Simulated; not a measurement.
# Where the states of NbS₂Br₂ bilayer lie

NbS₂Br₂ bilayer; a = 6.624 Å in the plane. An LDA calculation by the program (a plane-wave cutoff of 420 eV and 6 × 6 × 1 k-points). The curves are smoothed (Gaussian, σ = 0.13 eV). Zero is the top of the valence band.

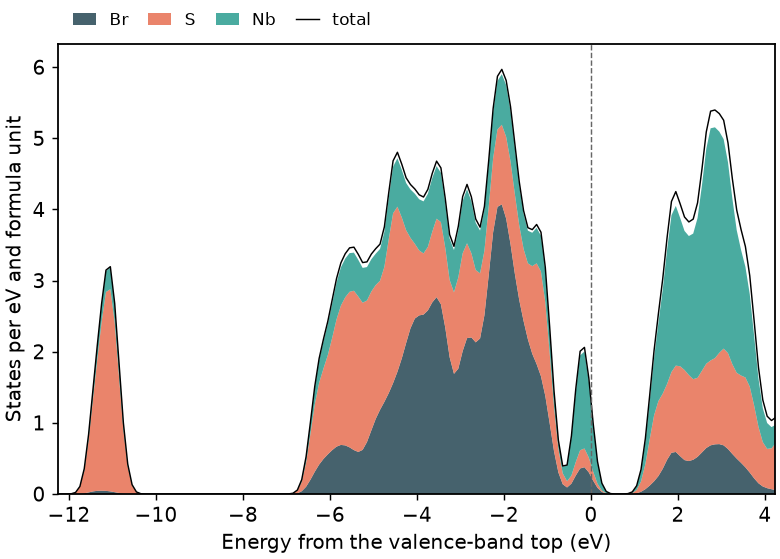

The uppermost 1 eV of the filled states is a mix of Nb 4d (51 %), Br 4p (25 %) and S 3p (22 %). Above the gap of 1.2 eV, the first 1.5 eV of empty states are a mix of Nb 4d (51 %), S 3p (30 %) and Br 4p (10 %). Two groups of filled states stand apart in the plot, 4.0 eV from each other: 23 electrons per formula unit between −6.6 and 0.0 eV (Br 4p leads) and 2 electrons per formula unit between −11.6 and −10.6 eV (S 3s leads).

LDA as a rule gives too small a gap.

Cost of the run (SCF, states at listed k-points and DOS, LDA, NbS2Br2, 20 atoms, k-mesh 6×6×1, cutoff 420 eV): 95 s of wall time on 4 threads of Arm Neoverse V2, shared host.
